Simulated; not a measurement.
**Be2H2 (singlet): correlated methods under varied settings at scale of all distances = 1.521**

Aim: run Be2H2 (singlet) at one geometry under a spread of methods and options, and see what each costs and gives.

Computed with an electronic-structure code, Gaussian basis. Level: the settings change from run to run.

17 further runs of the same task are left out: 1 for a mislabelled method, 12 that didn't finish, 4 set aside as unsound or not needed.

## 1. The system

The geometry derives from a PBE0/def2-TZVP stationary point (not a proven minimum). All distances are scaled together.

4 atoms, charge 0, spin multiplicity 1.

Atoms are counted from 1 here; the program's logs count them from 0.

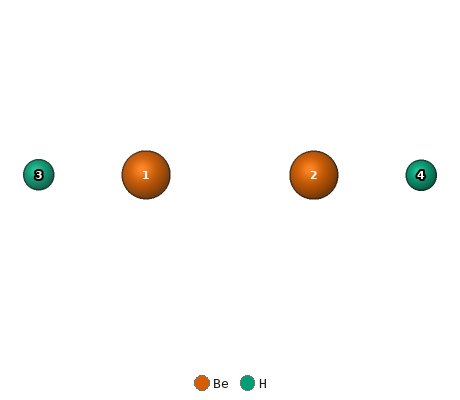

The structure; beryllium orange, hydrogen teal; atoms are numbered from 1 in the order of the file.

## 2. BCCD(T)/cc-pVDZ

File in.yaml:

```yaml
crystal:
  periodic: [false, false, false]
  atoms:
    - {symbol: Be, position_ang: [0.000000, 0.000000, 1.601202]}
    - {symbol: Be, position_ang: [0.000000, 0.000000, -1.601202]}
    - {symbol: H, position_ang: [0.000000, 0.000000, 3.650777]}
    - {symbol: H, position_ang: [0.000000, 0.000000, -3.650777]}
basis:
  gaussian: {orbitals: cc-pVDZ}
magnetization: {spin_polarized: false}
hamiltonian: {xc: {name: B3LYP}}
correlation: {method: bccd_t, electrons: outside_noble_gas}
```

Run with:

```sh
$ dft run in.yaml --threads 1 --pin off --events-out ev --progress --plain --max-ram 2393MiB
```

Log, shortened:

```text
Functional definition: B3LYP
  name "B3LYP"
  cite "Stephens, Devlin, Chabalowski & Frisch, J. Phys. Chem. 98, 11623 (1994) doi:10.1021/j100096a001"
  cite "Becke, Phys. Rev. A 38, 3098 (1988) doi:10.1103/PhysRevA.38.3098"
  cite "Lee, Yang & Parr, Phys. Rev. B 37, 785 (1988) doi:10.1103/PhysRevB.37.785"
  cite "Vosko, Wilk & Nusair, Can. J. Phys. 58, 1200 (1980) doi:10.1139/p80-159"
[...]
348 factors; integrals over basis functions are off by at most 1.7e-3 eV
[...]
mean field -828.86377550 eV, -30.4601819257 hartree, gradient 3.8e-7 eV, S^2 0.000000; 0 other end points of the search recorded, 0 dependent functions left out
2 core orbitals not correlated: weight in the atoms' cores, before any rotation towards them, 1.000 or more for the frozen orbitals, at most 0.000 for the correlated occupied ones
reference -821.24753864 eV, -30.1802903834 hartree; 3, 3 occupied and 33, 33 virtual orbitals, 348 factors
second order -2.52277918 eV of doubles, -0.16058759 eV of singles
cycle   1  -3.17137562 eV  change   -4.9e-1 eV  update   9.1e-2
[...]
cycle  14  -3.56251271 eV  change   -1.4e-6 eV  update   1.3e-6
perturbative correction -0.11783007 eV, -0.0043301751 hartree
Total energy: -824.92788142 eV, -30.3155404859 hartree
```

Wall time 0.45 s (1 thread of AMD EPYC 9R45, shared host).

From the report: correlation -3.6803 eV; largest double amplitude 0.21.

## 3. BCCD(T)/cc-pVDZ

Changes to in.yaml since step 2:

```diff
@@ -9,4 +9,5 @@
   gaussian: {orbitals: cc-pVDZ}
-magnetization: {spin_polarized: false}
-hamiltonian: {xc: {name: B3LYP}}
+magnetization: {spin_polarized: true, initial_magnetization: 0}
+hamiltonian: {xc: {name: r2SCAN}}
 correlation: {method: bccd_t, electrons: outside_noble_gas}
+scf: {lower_state_search: off}
```

The command is unchanged.

Log, shortened:

```text
Functional definition: r2SCAN
  name "r2SCAN"
  cite "Furness, Kaplan, Ning, Perdew & Sun, J. Phys. Chem. Lett. 11, 8208 (2020) doi:10.1021/acs.jpclett.0c02405"
  cite "Furness, Kaplan, Ning, Perdew & Sun, J. Phys. Chem. Lett. 11, 9248 (2020) doi:10.1021/acs.jpclett.0c03077"
  parent r2scan
[...]
348 factors; integrals over basis functions are off by at most 1.7e-3 eV
[...]
mean field -827.64037103 eV, -30.4152226407 hartree, gradient 4.6e-7 eV, S^2 0.000000; 0 other end points of the search recorded, 0 dependent functions left out
2 core orbitals not correlated: weight in the atoms' cores, before any rotation towards them, 1.000 or more for the frozen orbitals, at most 0.000 for the correlated occupied ones
reference -821.23189624 eV, -30.1797155359 hartree; 3, 3 occupied and 33, 33 virtual orbitals, 348 factors
second order -2.53107779 eV of doubles, -0.16509338 eV of singles
cycle   1  -3.19625169 eV  change   -5.0e-1 eV  update   9.3e-2
[...]
cycle  14  -3.58616862 eV  change   -1.0e-6 eV  update   1.2e-6
perturbative correction -0.11778165 eV, -0.0043283957 hartree
Total energy: -824.93584650 eV, -30.3158331974 hartree
Checks for a lower state left out: stability, starts, cluster_reference, orbital_swaps, neighbouring_geometries, increment
```

It took 0.72 s on 1 thread of AMD EPYC 9R45, shared host.

From the report: ⟨S²⟩ of the determinant 0.000 (pure singlet: 0.00); correlation -3.7040 eV; largest double amplitude 0.21.

## 4. NEVPT2(2,2)/cc-pVDZ

Changes to in.yaml since step 3:

```diff
@@ -9,5 +9,3 @@
   gaussian: {orbitals: cc-pVDZ}
-magnetization: {spin_polarized: true, initial_magnetization: 0}
-hamiltonian: {xc: {name: r2SCAN}}
-correlation: {method: bccd_t, electrons: outside_noble_gas}
-scf: {lower_state_search: off}
+hamiltonian: {pseudopotentials: {relativity: scalar}}
+correlation: {method: sc_nevpt2, electrons: outside_noble_gas, active_space: {window: {electrons: 2, orbitals: 2}}}
```

Launched as before.

Log:

```text
Functional definition: HF
  name "HF"
  cite "Fock, Z. Phys. 61, 126 (1930) doi:10.1007/BF01340294"
  parent pbe
  exchange = exact_x
  correlation = 0
348 factors; integrals over basis functions are off by at most 1.7e-3 eV
mean field evaluation 1: about -820.0478 eV, gradient 9.4e0 eV
mean field evaluation 2: about -820.0672 eV, gradient 9.5e0 eV
mean field evaluation 4: about -821.6098 eV, gradient 1.4e0 eV
mean field evaluation 8: about -821.6396 eV, gradient 7.8e-5 eV
mean field -821.63959126 eV, -30.1946980516 hartree, gradient 2.8e-6 eV, S^2 0.000000; 0 other end points of the search recorded, 0 dependent functions left out; unrestricted orbitals would lower it
reference -821.63959126 eV, -30.1946980516 hartree; 5, 5 occupied and 33, 33 virtual orbitals, 348 factors
state -822.34094067 eV, -30.2204721671 hartree
state -822.34094067 eV, -30.2204721671 hartree; corrected -824.07208029 eV, -30.2840903744 hartree
Total energy: -824.07208029 eV, -30.2840903744 hartree
Relativity: scalar
```

Run time: 0.12 s. Hardware: 1 thread of AMD EPYC 9R45, shared host.

From the report: 2 determinants; active occupations 1.85, 0.15.

## 5. CCSDT(Q) on RHF/cc-pVDZ

Changes to in.yaml since step 4:

```diff
@@ -8,4 +8,5 @@
 basis:
-  gaussian: {orbitals: cc-pVDZ}
+  gaussian: {orbitals: cc-pVDZ, fitting: {mean_field: def2-universal-jkfit}}
+magnetization: {spin_polarized: false}
 hamiltonian: {pseudopotentials: {relativity: scalar}}
-correlation: {method: sc_nevpt2, electrons: outside_noble_gas, active_space: {window: {electrons: 2, orbitals: 2}}}
+correlation: {method: ccsdt_q, electrons: all}
```

Launched as before.

Log, shortened:

```text
Functional definition: HF
  name "HF"
  cite "Fock, Z. Phys. 61, 126 (1930) doi:10.1007/BF01340294"
  parent pbe
[...]
138 factors; integrals over basis functions are off by at most 5.6e-1 eV
[...]
mean field -821.64160441 eV, -30.1947720335 hartree, gradient 9.4e-7 eV, S^2 0.000000; 0 other end points of the search recorded, 0 dependent functions left out; unrestricted orbitals would lower it
[...]
reference -821.64160441 eV, -30.1947720335 hartree; 5, 5 occupied and 33, 33 virtual orbitals, 138 factors
second order -2.32903568 eV of doubles, -0.00000000 eV of singles
cycle   1  -2.90048441 eV  change   -5.7e-1 eV  update   1.0e-1
[...]
cycle  20  -3.52943427 eV  change   -9.8e-7 eV  update   3.0e-7
perturbative correction -0.00624107 eV, -0.0002293550 hartree
Total energy: -825.17727975 eV, -30.3247057056 hartree
Relativity: scalar
```

It took 2 s on 1 thread of AMD EPYC 9R45, shared host.

From the report: correlation -3.5357 eV; T1 0.027; largest double amplitude 0.25.

## 6. BCCD(T) on RHF/x2c-TZVPPall

Changes to in.yaml since step 5:

```diff
@@ -8,5 +8,5 @@
 basis:
-  gaussian: {orbitals: cc-pVDZ, fitting: {mean_field: def2-universal-jkfit}}
+  gaussian: {orbitals: x2c-TZVPPall}
 magnetization: {spin_polarized: false}
-hamiltonian: {pseudopotentials: {relativity: scalar}}
-correlation: {method: ccsdt_q, electrons: all}
+correlation: {method: bccd_t, electrons: outside_noble_gas}
+accuracy: high
```

Launched as before.

Log, shortened:

```text
Functional definition: HF
  name "HF"
  cite "Fock, Z. Phys. 61, 126 (1930) doi:10.1007/BF01340294"
  parent pbe
[...]
994 factors; integrals over basis functions are off by at most 3.3e-9 eV
[...]
mean field -821.70507262 eV, -30.1971044470 hartree, gradient 2.7e-8 eV, S^2 0.000000; 0 other end points of the search recorded, 0 dependent functions left out; unrestricted orbitals would lower it
2 core orbitals not correlated: weight in the atoms' cores, before any rotation towards them, 1.000 or more for the frozen orbitals, at most 0.000 for the correlated occupied ones
reference -821.70507262 eV, -30.1971044470 hartree; 3, 3 occupied and 61, 61 virtual orbitals, 994 factors
second order -2.52396462 eV of doubles, -0.00000000 eV of singles
cycle   1  -3.11295125 eV  change   -5.9e-1 eV  update   9.6e-2
[...]
cycle  28  -3.54961975 eV  change  -1.1e-10 eV  update  1.1e-10
perturbative correction -0.12258693 eV, -0.0045049865 hartree
Total energy: -825.37727930 eV, -30.3320555535 hartree
Relativity: scalar
```

It took 1.5 s on 1 thread of AMD EPYC 9R45, shared host; peak memory 0.27 GiB.

From the report: correlation -3.6722 eV; largest double amplitude 0.20.

## 7. The runs in one table

Where basis and cores are those of an earlier FCI/cc-pVDZ run (-825.0138 eV), and the state is the same kind, the miss against it is given.

| level | correlated | functions | energy (eV) | from FCI (meV) | time |
| --- | --- | --- | --- | --- | --- |
| BCCD(T)/cc-pVDZ (on B3LYP orbitals) | outside noble gas | 38 | -824.9279 | 86.0 | 0.45 s |
| BCCD(T)/cc-pVDZ (on r2SCAN orbitals) | outside noble gas | 38 | -824.9358 | 78.0 | 0.72 s |
| NEVPT2(2,2)/cc-pVDZ (relativity set) | outside noble gas | 38 | -824.0721 |  | 0.12 s |
| CCSDT(Q) on RHF/cc-pVDZ (relativity set) | all | 38 | -825.1773 |  | 2 s |
| BCCD(T) on RHF/x2c-TZVPPall | outside noble gas | 66 | -825.3773 |  | 1.5 s |

## 8. What came out

| quantity | value |
| --- | --- |
| runs | 5 |
| quickest | NEVPT2(2,2)/cc-pVDZ (relativity set), 0.12 s |
| slowest | CCSDT(Q) on RHF/cc-pVDZ (relativity set), 2 s |

**Reading.** Total energies in different bases, with other cores or another treatment of relativity can't be set against each other. CCSDT(Q) on RHF/cc-pVDZ (relativity set) took 17 times as long as NEVPT2(2,2)/cc-pVDZ (relativity set); the jobs differ in more than the method. Among the correlated runs with a miss given, it spans +78 to +86 meV. Cores frozen from Kohn-Sham orbitals shift the total energy.
